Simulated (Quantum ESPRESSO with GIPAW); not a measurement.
# ¹³C NMR spectrum of CH₂Cl, calculated

CH₂Cl, orthorhombic, space group Pnma (No. 62). The magnetic shielding tensors come from a GIPAW calculation (PBEsol, Quantum ESPRESSO), after the atoms had been relaxed in the given cell. No reference is used here: the axis counts from the most shielded site, C(1). The spectrum is drawn from the tensors for spinning at 15 kHz in 14.1 T, with lines 0.80 ppm wide; couplings between nuclei are left out.

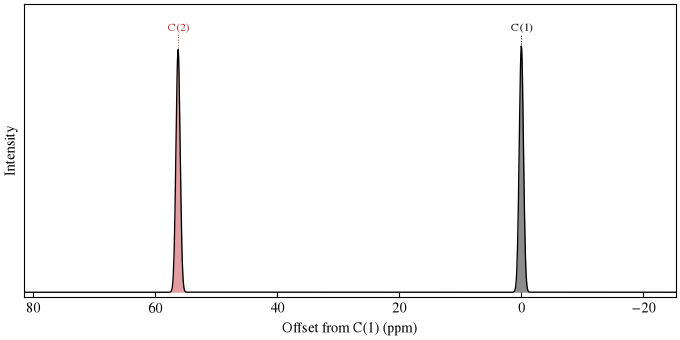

| site | neighbours | atoms in the computed cell | offset (ppm) |
| --- | --- | --- | --- |
| C(2) | two Cl, one C and one H at 1.10 to 1.79 Å | 4 | 56.2 |
| C(1) | one C and three H at 1.10 to 1.50 Å | 4 | 0.0 |

The areas stand as 1 : 1, as the numbers of atoms on the sites do. The scale runs to the left, so the line farthest to the right belongs to the most shielded site, C(1). Spinning sidebands, none over 2 % of the strongest line, lie outside the window.

Measured cost of this study's runs, whether or not they are used above (PBEsol, H2CCl, 32 atoms, k-mesh 2×2×3, cutoff 55 Ry), all on 4 MPI ranks of Arm Neoverse V1, shared host:

| program | run | wall time |
| --- | --- | --- |
| Quantum ESPRESSO's pw.x | SCF | 90 s |
| Quantum ESPRESSO's gipaw.x | NMR shieldings | 6.8 min |

Each time is that of one step. Some steps read the files of earlier runs, which need not all be listed here.

[This study's Quantum ESPRESSO runs used a patched development version (8.0dev).]
